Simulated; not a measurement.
**Quasi-harmonic thermodynamics of EuS (Fm-3m)**

How much does EuS expand with temperature?

Main program and level: unnamed code; DFT PBEsol, scalar-relativistic, plane waves, PAW, in the first sound run; inputs show where later runs differ.

The database entry behind the starting cell differs from later determinations by our own check (0.1 to 0.3 % short, probably kX units), so it need not match the best structure at ambient conditions.

### Step 1. The structure

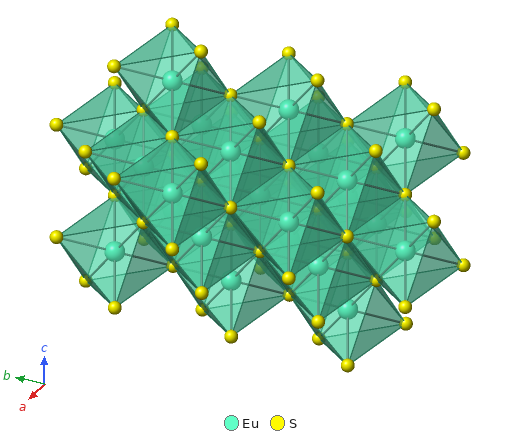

Start, viewed from a free direction; europium green, sulfur yellow. 1×2×1 cells are drawn. This picture shows the conventional cell, with its axes. Some periodic images of atoms are drawn too.

As a file:

```cif
data_structure
_symmetry_space_group_name_H-M 'Fm-3m'
_symmetry_Int_Tables_number 225
_cell_length_a 5.9570
_cell_length_b 5.9570
_cell_length_c 5.9570
_cell_angle_alpha 90.000
_cell_angle_beta 90.000
_cell_angle_gamma 90.000
_cell_volume 211.39
loop_
_atom_site_label
_atom_site_type_symbol
_atom_site_symmetry_multiplicity
_atom_site_Wyckoff_symbol
_atom_site_fract_x
_atom_site_fract_y
_atom_site_fract_z
_atom_site_occupancy
Eu1 Eu 4 a 0.00000 0.00000 0.00000 1
S1 S 4 b 0.50000 0.00000 0.00000 1
```

### Step 2. Probe on a coarse mesh

Before spending time, one coarse run tells the gap and the pressure of the starting cell.

File input.yaml:

```yaml
crystal:
  lattice:
    - [0.0, 2.9785, 2.9785]
    - [2.9785, 0.0, 2.9785]
    - [2.9785, 2.9785, 0.0]
  atoms:
    - { symbol: Eu, position: [0.0, 0.0, 0.0], spin: 7.0 }
    - { symbol: S, position: [0.5, 0.5, 0.5] }
kpoints:
  mp_grid: { grid: [6, 6, 6] }
hamiltonian:
  xc: pbesol
scf:
  occupations: { method: gaussian, width: 0.1 }
  lower_state_search: "off"
output:
  forces: true
  stress: true
  eigenvalues: true
  populations: true
magnetization:
  spin_polarized: true
```

The run is started by

```sh
$ dft run input.yaml --threads 8 --pin off --max-ram 16384MiB --backend cpu --events-out ev --progress --plain --runs-dir out
```

Numbers of over 12 decimals in the logs are rounded to 6 here.

Log:

```text
Eu: projections on atomic orbitals take those of the free atom [Kr 4d10] 4f7 5s2 5p6 5d0 6s2, of charge +0.00 (hamiltonian.pseudopotentials.projection_atoms); the dataset's partial waves leave at most 1.0e-3 of an orbital's norm unspanned inside its sphere
Engine: dft, aarch64-unknown-linux-gnu
Pseudopotentials: kind: paw
Pseudopotential: Eu, paw, valence charge 17, recommended cutoff 420 eV (normal), Eu.paw
Pseudopotential: S, paw, valence charge 6, recommended cutoff 420 eV (normal), S.paw
Functional definition: PBEsol
  exchange = pbesol_x
  correlation = pbesol_c
Crystal: 2 atoms, lattice volume = 52.847 Å³
Basis set: ecut = 420 eV, 1037 PW (Γ), exchange–correlation on 60×60×60 points (8 copies of the dense FFT grid, shifted against one another)
Bands: 19, of which v1, the nominal top of the filled ones, is band 12 counted from 1 (11 counted from 0)
Symmetry: 48 space group operations
Space group: Fm-3m (ITA 225), of the structure as read, at distance tolerance 3.8e-5 Å
Magnetic group: BNS 225.116 (UNI 1618), of the structure as read, at distance tolerance 3.8e-5 Å
k-points: 16 of 216
Non-local potential: Eu, projectors of the file, l = 0: 3, l = 1: 2, l = 2: 2, l = 3: 3
Non-local potential: S, projectors of the file, l = 0: 2, l = 1: 2, l = 2: 2
PAW form: soft (Blöchl's): semilocal exchange-correlation on the pseudo side does not see the compensation charge
PAW frozen core: Eu, regenerated for the run's functional, and the local potential with it (the file was generated under x = pbe(κ = 0.804, μ = 0.219515), c = pbe(β = 0.066725))
PAW frozen core: S, regenerated for the run's functional, and the local potential with it (the file was generated under x = pbe(κ = 0.804, μ = 0.219515), c = pbe(β = 0.066725))
PAW one-centre angular grid: Eu, 590 points (default); XC on 64 Gauss nodes
PAW one-centre angular grid: S, 110 points (default); XC on 64 Gauss nodes
Initial density: superposition of atomic densities (chi_scale 0.1, normalization cell)
Starting moments: Σ|m| = 7 μB on 1 of 2 sites
Initial wavefunctions: pseudopotential atomic-orbital guess
Functional: x = pbesol(κ = 0.804, μ = 0.123457), c = pbesol(β = 0.046)
SCF iter   1: F=—  HF=-9551.782198 eV  |F-HF|=—  |Δ(HF+E_count)|=         —  Δρ=2.80e-1 (↑2.80e-1 ↓2.12e-1)  dr2=2.67e0  dr2_m=2.91e1  M=7.000 μB ∫|m|=7.249 μB  β_m=1.00  ethr=3.10e-3  ⟨swp⟩=5.5  Hψ=2863  notcnv=0
preconditioner: auto → none  [insulator: Δε(μ)=0.276 eV  Ē_g=10.887 eV  σ=0.100 eV  W_gap=0.95  n_scr=14 (ndim 8)  ℏωp=23.4 eV  f_vac=0.000  D(μ)=0.02/eV (n_scr^D=0)  ε∞_Penn≈5.6]
SCF iter   2: F=—  HF=-9544.643146 eV  |F-HF|=—  |Δ(HF+E_count)|=    7.14e0  Δρ=2.35e-2 (↑1.25e-2 ↓2.35e-2)  dr2=6.39e-1  dr2_m=3.36e-2  M=6.854 μB ∫|m|=6.998 μB  β_m=0.30  ethr=3.10e-3  ⟨swp⟩=3.4  Hψ=1811  notcnv=0  defer=36
preconditioner: auto → Kerker (q_TF=auto, 2.375 Å⁻¹)  [metal: Δε(μ)=0.055 eV  Ē_g=11.021 eV  σ=0.100 eV  W_gap=0.30  n_scr=14 (ndim 8)  ℏωp=23.4 eV  f_vac=0.000  D(μ)=2.86/eV (n_scr^D=26)]
spin=Collinear: Kerker preconditioning applied to the charge; magnetization (m = ρ↑ − ρ↓) channel mixes plain (no charge-response kernel on spin).
SCF iter   3: F=—  HF=-9548.559367 eV  |F-HF|=—  |Δ(HF+E_count)|=    3.92e0  Δρ=3.81e-2 (↑3.81e-2 ↓1.18e-2)  dr2=4.46e-1  dr2_m=2.66e-1  M=7.000 μB ∫|m|=7.158 μB  β_m=1.00  ethr=2.78e-3  ⟨swp⟩=2.7  Hψ=1241  notcnv=0  defer=35
SCF iter   4: F=—  HF=-9551.136795 eV  |F-HF|=—  |Δ(HF+E_count)|=    2.58e0  Δρ=4.25e-2 (↑4.25e-2 ↓4.03e-3)  dr2=7.88e-1  dr2_m=2.44e-1  M=6.762 μB ∫|m|=6.888 μB  β_m=0.30  ethr=1.94e-3  ⟨swp⟩=3.0  Hψ=1591  notcnv=0  defer=34
SCF iter   5: F=—  HF=-9552.461705 eV  |F-HF|=—  |Δ(HF+E_count)|=    1.32e0  Δρ=1.32e-2 (↑1.32e-2 ↓4.66e-3)  dr2=1.10e-1  dr2_m=1.63e-2  M=6.985 μB ∫|m|=7.124 μB  β_m=1.00  ethr=1.94e-3  ⟨swp⟩=2.7  Hψ=1375  notcnv=0  defer=30
SCF iter   6: F=—  HF=-9553.192649 eV  |F-HF|=—  |Δ(HF+E_count)|=   7.31e-1  Δρ=1.64e-2 (↑1.64e-2 ↓3.87e-3)  dr2=1.71e-1  dr2_m=2.28e-2  M=6.998 μB ∫|m|=7.137 μB  β_m=1.00  ethr=4.77e-4  ⟨swp⟩=1.8  Hψ=1013  notcnv=0  defer=30
SCF iter   7: F=—  HF=-9553.502041 eV  |F-HF|=—  |Δ(HF+E_count)|=   3.09e-1  Δρ=4.45e-3 (↑4.45e-3 ↓2.30e-3)  dr2=1.56e-2  dr2_m=1.78e-3  M=6.974 μB ∫|m|=7.104 μB  β_m=1.00  ethr=4.77e-4  ⟨swp⟩=3.0  Hψ=1186  notcnv=0  defer=30
SCF iter   8: F=—  HF=-9553.629188 eV  |F-HF|=—  |Δ(HF+E_count)|=   1.27e-1  Δρ=1.15e-3 (↑1.15e-3 ↓1.05e-3)  dr2=1.18e-3  dr2_m=2.09e-4  M=6.972 μB ∫|m|=7.104 μB  β_m=0.30  ethr=6.77e-5  ⟨swp⟩=2.3  Hψ=1108  notcnv=0  defer=30
Mixer restart at iter 8: flushing history
spin-set hold released at iteration 8 (site moments contracting): the magnetisation degrees of freedom join the quasi-Newton model from the next iteration; the mixer history was flushed
SCF iter   9: F=—  HF=-9553.680676 eV  |F-HF|=—  |Δ(HF+E_count)|=   5.15e-2  Δρ=1.08e-3 (↑6.73e-4 ↓1.08e-3)  dr2=1.92e-4  dr2_m=3.22e-4  M=6.972 μB ∫|m|=7.104 μB  β_m=0.61  ethr=5.13e-6  ⟨swp⟩=2.2  Hψ=993  notcnv=0  defer=30
SCF iter  10: F=—  HF=-9553.732321 eV  |F-HF|=—  |Δ(HF+E_count)|=   5.16e-2  Δρ=1.08e-3 (↑1.08e-3 ↓5.72e-4)  dr2=1.08e-3  dr2_m=6.92e-5  M=6.973 μB ∫|m|=7.109 μB  β_m=0.53  ethr=8.34e-7  ⟨swp⟩=3.2  Hψ=1241  notcnv=0  defer=30
SCF iter  11: F=—  HF=-9553.732370 eV  |F-HF|=—  |Δ(HF+E_count)|=   4.92e-5  Δρ=1.23e-3 (↑1.23e-3 ↓3.64e-4)  dr2=3.25e-4  dr2_m=3.05e-4  M=6.972 μB ∫|m|=7.106 μB  β_m=0.64  ethr=8.34e-7  ⟨swp⟩=2.1  Hψ=1110  notcnv=0  defer=32
SCF iter  12: F=—  HF=-9553.732378 eV  |F-HF|=—  |Δ(HF+E_count)|=   8.44e-6  Δρ=6.16e-4 (↑6.16e-4 ↓1.39e-4)  dr2=1.03e-4  dr2_m=6.75e-5  M=6.972 μB ∫|m|=7.107 μB  β_m=0.82  ethr=8.34e-7  ⟨swp⟩=2.0  Hψ=772  notcnv=0  defer=32
SCF iter  13: F=—  HF=-9553.732369 eV  |F-HF|=—  |Δ(HF+E_count)|=   9.00e-6  Δρ=7.19e-5 (↑7.19e-5 ↓2.11e-5)  dr2=1.57e-6  dr2_m=9.78e-7  M=6.972 μB ∫|m|=7.108 μB  β_m=0.70  ethr=4.48e-7  ⟨swp⟩=2.0  Hψ=736  notcnv=0  defer=32
SCF iter  14: F=—  HF=-9553.732370 eV  |F-HF|=—  |Δ(HF+E_count)|=   4.42e-7  Δρ=6.72e-6 (↑6.33e-6 ↓6.72e-6)  dr2=2.62e-8  dr2_m=1.34e-8  M=6.973 μB ∫|m|=7.109 μB  β_m=0.85  ethr=4.35e-10  ⟨swp⟩=7.7  Hψ=3309  notcnv=0
SCF iter  15: F=-9553.732370 eV  HF=-9553.732370 eV  |F-HF|=3.26e-10  |Δ(HF+E_count)|=   4.01e-8  Δρ=1.84e-6 (↑1.84e-6 ↓1.74e-6)  dr2=5.03e-9  dr2_m=8.39e-10  M=6.973 μB ∫|m|=7.109 μB  ethr=1.14e-10  ⟨swp⟩=2.3  Hψ=1807  notcnv=0
SCF 1 converged in 15 iterations: F = -9553.732370 eV  dr2 = 5.03e-9
  greatest PAW one-centre occupation: 1.000 electrons in one spin orbital (limit 2), on the Eu atom at site 0 (counted from 0), in its partial waves of l = 0
SCF converged after 15 iterations
Magnetization: 6.9725 μB (14.9863 up, 8.0137 down)
Absolute magnetization: 7.1088 μB (∫|ρ↑−ρ↓|, with the PAW one-centre terms)
Spin contamination: 0.0112 ħ² per cell (⟨S²⟩ above its minimum at these occupations)
Per-site moments (μB) at R_I (Å): [(6.746615, 1.22863125), (-0.061484, 1.22863125)]
Free energy (F): -9553.732370 eV
Harris-Foulkes:  -9553.732370 eV  (|F-HF|=3.26e-10)
Internal energy: -9553.727207 eV  (E = F + TS)
E sigma→0 (E₀):  -9553.729788 eV
Entropy (-TS):   -0.005163 eV (-2.581 meV/atom)
Fermi energy:    10.121972 eV
--- Per-component energies (eV) ---
  E_band       = -11.009870
  E_kinetic    = 459.623723
  E_local      = -2150.957412  (includes V_loc(G=0)·N_el)
  E_nonlocal   = 501.561020
  E_hartree    = 848.562072
  E_xc         = -273.343258
  E_vxc        = -291.405000  (∫ρ·V_xc dr)
  E_paw        = -6870.177450  (= ΣΔE_a)
  E_vpaw       = -226.957077  (= ΣTr[D̂ρ^β])
  E_aug_tail   = 0.000001  (compensation charges beyond the density's cutoff)
  E_ewald      = -2069.644683
  E_core_change = 0.648780  (= ΣΔE_core)
  E_smearing   = -0.005163  (= −TS)
  E_closure    = -0.000000  (closes the sum)
  Σ components = -9553.732370   (vs F -9553.732370, Δ=0.00e0)
--- Forces (eV/Å), atoms counted from 1 ---
  atom   1  Eu    -0.00000000     0.00000000     0.00000000
  atom   2  S      0.00000000    -0.00000000    -0.00000000
  max |Σ_I F_I| component: 7.33e-30 eV/Å
--- Stress (GPa, compression-positive) ---
       -5.510456       0.000000       0.000000
        0.000000      -5.510456       0.000000
        0.000000      -0.000000      -5.510456
  P = ⅓ Tr σ = -5.5105 GPa (-55.105 kbar)
--- Band table (eV; the first three rows and the last of 32) ---
  k-point 0 ↑: bands = [... 8 lower, 9.7281, 9.8890, 9.8890, 9.8890, 10.2113, 10.2113, 10.2113, 10.9172, ... 3 higher]
  k-point 1 ↑: bands = [... 8 lower, 9.7141, 9.8408, 9.8408, 9.8902, 9.9739, 10.0113, 10.0113, 11.3417, ... 3 higher]
  k-point 2 ↑: bands = [... 8 lower, 9.7049, 9.7795, 9.7795, 9.8755, 9.8755, 9.8851, 9.8923, 11.9915, ... 3 higher]
  k-point 15 ↓: bands = [... 8 lower, 11.2014, 13.5230, 14.1946, 14.3458, 14.3478, 14.3933, 14.5304, 14.7051, ... 3 higher]
--- Löwdin populations: 2 sites ---
  site symbol       q [e]    m [muB]
     0     Eu     16.7423     7.0565
     1      S      6.2210    -0.0983
  spilling = 0.001595 (of n_electrons = 23.000000)
```

Elapsed: 1.3 s, on 8 threads of Arm Neoverse V2, shared host; peak memory 0.36 GiB.

Numbers from this step:

```
magnetization          : 6.973 μB
absolute magnetization : 7.109 μB
site moments           : 6.747, -0.06148 μB
pressure               : -5.510 GPa
volume per atom        : 26.42 Å³/atom
gap on the k-mesh      : 0 eV
```

Site moment by atom:

| atom | site moment (μB) |
| --- | --- |
| Eu1 | 6.75 |
| S2 | -0.06 |

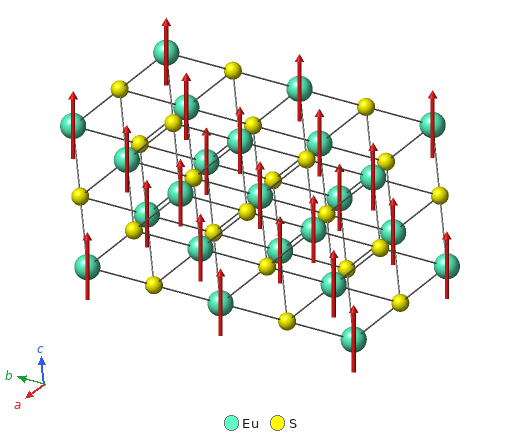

Site moment as arrows, the longest 6.75 μB. Up and down stand for the sign. Arrows give size and sign along the axis of quantisation, drawn up and down the page. 1×2×1 conventional cells are drawn. Some periodic images of atoms are drawn too.

The start is under -5.5 GPa at this level and looks like a metal on this mesh.

### Step 3. Finding the static equilibrium

The vibrations must be taken about the equilibrium of this functional, not about the starting cell, so the structure is relaxed.

input.yaml, the sections that differ from step 2:

```yaml
crystal:
  lattice:
    - [0.0, 2.9785, 2.9785]
    - [2.9785, 0.0, 2.9785]
    - [2.9785, 2.9785, 0.0]
  atoms:
    - { symbol: Eu, position: [0.0, 0.0, 0.0], spin: 7.42 }
    - { symbol: S, position: [0.5, 0.5, 0.5] }
kpoints:
  mp_grid: { grid: [12, 12, 12] }
relax:
  adjacent_minimum: "off"
  f_tol: 0.005
  max_steps: 80
  cell: { stress_tol: 0.05 }
# hamiltonian, scf, output, magnetization: as in step 2
```

Log:

```text
[...]
Crystal: 2 atoms, lattice volume = 52.847 Å³
Basis set: ecut = 420 eV, 1037 PW (Γ), exchange–correlation on 60×60×60 points (8 copies of the dense FFT grid, shifted against one another)
Bands: 20, of which v1, the nominal top of the filled ones, is band 12 counted from 1 (11 counted from 0)
Symmetry: 48 space group operations
[...]
k-points: 72 of 1728
[...]
Starting moments: Σ|m| = 7.42 μB on 1 of 2 sites
[...]
SCF iter   1: F=—  HF=-9551.775589 eV  |F-HF|=—  |Δ(HF+E_count)|=         —  Δρ=2.70e-1 (↑2.70e-1 ↓2.03e-1)  dr2=2.68e0  dr2_m=2.69e1  M=7.000 μB ∫|m|=7.267 μB  β_m=1.00  ethr=3.10e-3  ⟨swp⟩=5.3  Hψ=14181  notcnv=0
[...]
SCF iter  15: F=-9553.730217 eV  HF=-9553.730217 eV  |F-HF|=1.47e-9  |Δ(HF+E_count)|=   1.19e-7  Δρ=3.09e-6 (↑3.09e-6 ↓2.41e-6)  dr2=9.01e-9  dr2_m=2.19e-9  M=6.981 μB ∫|m|=7.117 μB  ethr=1.95e-10  ⟨swp⟩=2.9  Hψ=9271  notcnv=0
SCF 1 converged in 15 iterations: F = -9553.730217 eV  dr2 = 9.01e-9
[...]
relax step   1: F+E_penalty+E_count = -9553.73021714 eV  Δ(F+E_penalty+E_count) = +0.000e0 eV  max|allowed force component| = 4.470e-30 eV/Å  Δτ_max = 0.0000 Å  P = -5.460 GPa  Ω = 52.847 Å³  (15 SCF iters, dr2 threshold 1.00e-7 eV, accepted)
Crystal: 2 atoms, lattice volume = 45.489 Å³
Basis set: ecut = 420 eV, 893 PW (Γ), exchange–correlation on 60×60×60 points (8 copies of the dense FFT grid, shifted against one another)
[...]
Starting moments: Σ|m| = 7.42 μB on 1 of 2 sites; this step starts from the density that it was given
[...]
iter 1 solved again at ethr=6.10e-4 eV; its pass at ethr=3.10e-3 eV (dr2=1.40e-1 eV) is discarded
[...]
SCF iter  10: F=-9553.836634 eV  HF=-9553.836634 eV  |F-HF|=5.46e-12  |Δ(HF+E_count)|=  4.38e-10  Δρ=2.06e-7 (↑2.06e-7 ↓1.93e-7)  dr2=3.57e-11  dr2_m=8.08e-12  M=6.894 μB ∫|m|=7.025 μB  ethr=2.36e-12  ⟨swp⟩=1.0  Hψ=7943  notcnv=0
SCF 2 converged in 10 iterations: F = -9553.836634 eV  dr2 = 3.57e-11
relax step   2: F+E_penalty+E_count = -9553.83663385 eV  Δ(F+E_penalty+E_count) = -1.064e-1 eV  max|allowed force component| = 1.693e-30 eV/Å  Δτ_max = 0.0000 Å  P = +2.008 GPa  Ω = 45.489 Å³  energy of the carried Pulay correction = +3.010e-3 eV  (10 SCF iters, dr2 threshold 2.00e-7 eV, accepted)
Crystal: 2 atoms, lattice volume = 47.258 Å³
Basis set: ecut = 420 eV, 941 PW (Γ), exchange–correlation on 60×60×60 points (8 copies of the dense FFT grid, shifted against one another)
[...]
SCF iter   7: F=-9553.844097 eV  HF=-9553.844098 eV  |F-HF|=1.15e-7  |Δ(HF+E_count)|=   8.57e-8  Δρ=2.19e-5 (↑2.19e-5 ↓4.89e-6)  dr2=1.81e-7  dr2_m=5.28e-8  M=6.918 μB ∫|m|=7.050 μB  ethr=8.70e-10  ⟨swp⟩=3.8  Hψ=11869  notcnv=0
SCF 3 converged in 7 iterations: F = -9553.844097 eV  dr2 = 1.81e-7
relax step   3: F+E_penalty+E_count = -9553.84409742 eV  Δ(F+E_penalty+E_count) = -7.464e-3 eV  max|allowed force component| = 4.487e-30 eV/Å  Δτ_max = 0.0000 Å  P = -0.416 GPa  Ω = 47.258 Å³  energy of the carried Pulay correction = +2.215e-3 eV  (7 SCF iters, dr2 threshold 2.00e-7 eV, accepted)
[...]
relax step   4: F+E_penalty+E_count = -9553.84467194 eV  Δ(F+E_penalty+E_count) = -5.745e-4 eV  max|allowed force component| = 2.745e-30 eV/Å  Δτ_max = 0.0000 Å  P = -0.026 GPa  Ω = 46.945 Å³  energy of the carried Pulay correction = +2.352e-3 eV  (6 SCF iters, dr2 threshold 2.00e-7 eV, accepted)
[...]
relax step   5: F+E_penalty+E_count = -9553.84266862 eV  Δ(F+E_penalty+E_count) = +2.003e-3 eV  max|allowed force component| = 2.021e-30 eV/Å  Δτ_max = 0.0000 Å  P = -0.054 GPa  Ω = 46.945 Å³  stress off target by 5.35e-2 GPa  SCF on the basis re-selected at this cell (its energy is not comparable with the rows above)  (8 SCF iters)
[...]
relax step   6: F+E_penalty+E_count = -9553.84268980 eV  Δ(F+E_penalty+E_count) = -2.118e-5 eV  max|allowed force component| = 2.860e-30 eV/Å  Δτ_max = 0.0000 Å  P = -0.002 GPa  Ω = 46.905 Å³  energy of the carried Pulay correction = +1.413e-5 eV  (6 SCF iters, dr2 threshold 7.16e-9 eV, accepted)
[...]
SCF iter   1: F=—  HF=-9553.842677 eV  |F-HF|=—  |Δ(HF+E_count)|=         —  Δρ=1.30e-6 (↑1.30e-6 ↓6.79e-7)  dr2=1.17e-9  dr2_m=1.57e-10  M=6.912 μB ∫|m|=7.044 μB  β_m=0.30  ethr=1.30e-7  ⟨swp⟩=3.0  Hψ=22738  notcnv=0
eigensolver tolerance schedule: the retry pair's looser diagonalisation over-reported the residual by 25519.38 of it (diagonalisation noise at an unbounded share of the residual, at the tolerance the schedule requests for it); recorded, not acted on — ethr = c·dr2/N_el stays at c = 1.0e-1
[...]
SCF iter   2: F=—  HF=-9553.842677 eV  |F-HF|=—  |Δ(HF+E_count)|=   7.51e-8  Δρ=2.65e-6 (↑2.65e-6 ↓5.00e-7)  dr2=2.62e-9  dr2_m=8.16e-10  M=6.912 μB ∫|m|=7.044 μB  β_m=0.30  ethr=5.10e-12  ⟨swp⟩=3.1  Hψ=5683  notcnv=0
[...]
SCF iter   6: F=-9553.842677 eV  HF=-9553.842677 eV  |F-HF|=1.82e-12  |Δ(HF+E_count)|=  5.46e-12  Δρ=9.36e-8 (↑9.36e-8 ↓1.90e-8)  dr2=5.37e-12  dr2_m=9.38e-13  M=6.912 μB ∫|m|=7.044 μB  ethr=1.00e-12  ⟨swp⟩=4.5  Hψ=11258  notcnv=0
SCF 7 converged in 6 iterations: F = -9553.842677 eV  dr2 = 5.37e-12
relax step   7: F+E_penalty+E_count = -9553.84267702 eV  Δ(F+E_penalty+E_count) = +1.278e-5 eV  max|allowed force component| = 2.958e-30 eV/Å  Δτ_max = 0.0000 Å  P = -0.002 GPa  Ω = 46.905 Å³  stress off target by 2.31e-3 GPa  SCF on the basis re-selected at this cell (its energy is not comparable with the rows above)  (6 SCF iters)
[...]
SCF converged after 6 iterations
Magnetization: 6.9120 μB (14.9560 up, 8.0440 down)
Absolute magnetization: 7.0441 μB (∫|ρ↑−ρ↓|, with the PAW one-centre terms)
[...]
Per-site moments (μB) at R_I (Å): [(6.653317, 1.180735), (-0.058373, 1.180735)]
Free energy (F): -9553.842677 eV
[...]
Internal energy: -9553.836257 eV  (E = F + TS)
E sigma→0 (E₀):  -9553.839467 eV
Entropy (-TS):   -0.006420 eV (-3.210 meV/atom)
Fermi energy:    11.619830 eV
[...]
--- Stress (GPa, compression-positive) ---
       -0.002305      -0.000000      -0.000000
       -0.000000      -0.002305      -0.000000
       -0.000000      -0.000000      -0.002305
  P = ⅓ Tr σ = -0.0023 GPa (-0.023 kbar)
--- Band table (eV; the first three rows and the last of 144) ---
  k-point 0 ↑: bands = [... 8 lower, 11.1597, 11.3622, 11.3622, 11.3622, 11.8070, 11.8070, 11.8070, 12.6213, ... 4 higher]
  k-point 1 ↑: bands = [... 8 lower, 11.1517, 11.3413, 11.3413, 11.3626, 11.6407, 11.6848, 11.6848, 12.7526, ... 4 higher]
  k-point 2 ↑: bands = [... 8 lower, 11.1320, 11.2964, 11.2964, 11.3636, 11.4686, 11.5109, 11.5109, 12.9467, ... 4 higher]
  k-point 71 ↓: bands = [... 8 lower, 13.8287, 13.8287, 15.7886, 15.7934, 15.7934, 15.8313, 15.9828, 16.3167, ... 4 higher]
--- Relaxed structure (5 steps of the walk, 5 accepted, 2 SCFs on fresh bases) ---
  F+E_penalty+E_count = -9553.84267702 eV   max|allowed force component| = 2.958e-30 eV/Å   (the final SCF, on the basis selected at the relaxed cell)
  cell:  # Å, volume = 46.9046 Å³
    - [0, 2.862387, 2.862387]
    - [2.862387, 0, 2.862387]
    - [2.862387, 2.862387, 0]
  atoms:
    - { symbol: Eu, position: [0, 0, 0] }
    - { symbol: S, position: [0.5, 0.5, 0.5] }
--- Löwdin populations: 2 sites ---
  site symbol       q [e]    m [muB]
     0     Eu     16.8901     6.9998
     1      S      6.0740    -0.1033
  spilling = 0.001560 (of n_electrons = 23.000000)
```

Wall time 8.2 s (8 threads); peak memory 0.51 GiB.

Step by step:

| step | energy less that of the first step (eV) | largest force component (eV/Å) | pressure (GPa) | volume (Å³) |
| --- | --- | --- | --- | --- |
| 1 | 0.0000 | 0.0000 | -5.46 | 52.85 |
| 2 | -0.1064 | 0.0000 | 2.01 | 45.49 |
| 3 | -0.1139 | 0.0000 | -0.42 | 47.26 |
| 4 | -0.1145 | 0.0000 | -0.03 | 46.95 |
| 5* | -0.1125 | 0.0000 | -0.05 | 46.95 |
| 6 | -0.1125 | 0.0000 | 0.00 | 46.90 |
| 7* | -0.1125 | 0.0000 | 0.00 | 46.90 |

Relaxation steps marked * repeat the geometry before them on a plane-wave basis chosen anew for their cell, so energy and pressure can jump there.

Forces are held to the 48 operations that the run works with; a distortion that breaks them can't arise in this run.

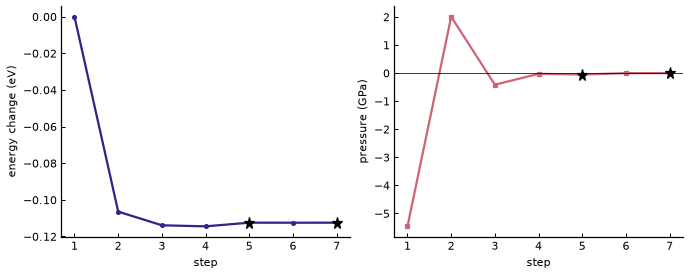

Energy and pressure along the relaxation. Stars mark steps on a basis chosen anew.

| conventional cell, symmetrised | before | after | change |
| --- | --- | --- | --- |
| a (Å) | 5.957 | 5.725 | -3.9 % |
| b (Å) | 5.957 | 5.725 | -3.9 % |
| c (Å) | 5.957 | 5.725 | -3.9 % |
| volume (Å³/atom) | 26.42 | 23.45 | -11.2 % |

The relaxed structure:

```xyz
2
Lattice="0.0000 2.8624 2.8624 2.8624 0.0000 2.8624 2.8624 2.8624 0.0000" Properties=species:S:1:pos:R:3 pbc="T T T"
Eu    0.0000    0.0000    0.0000
S     2.8624    2.8624    2.8624
```

This step gave:

```yaml
magnetization: 6.912 μB
absolute_magnetization: 7.044 μB
site_moments: 6.653, -0.05837 μB
pressure: -0.002305 GPa
volume_per_atom: 23.45 Å³/atom
```

The relaxation ends with a pressure of 0.00 GPa.

(Part 1 of 4 ends here.)

[Logs are printed without paths, hosts, clocks, repeated set-up lines and the standing remarks that a program may print on its own settings, such as how far it seeks lower states.]

[Hosts, paths, dates, database ids (printed as entryN), source tags and the programs' standing remarks are cut or masked in the printed files.]

[A step with changed settings may run another functional than the one named; its input shows which.]
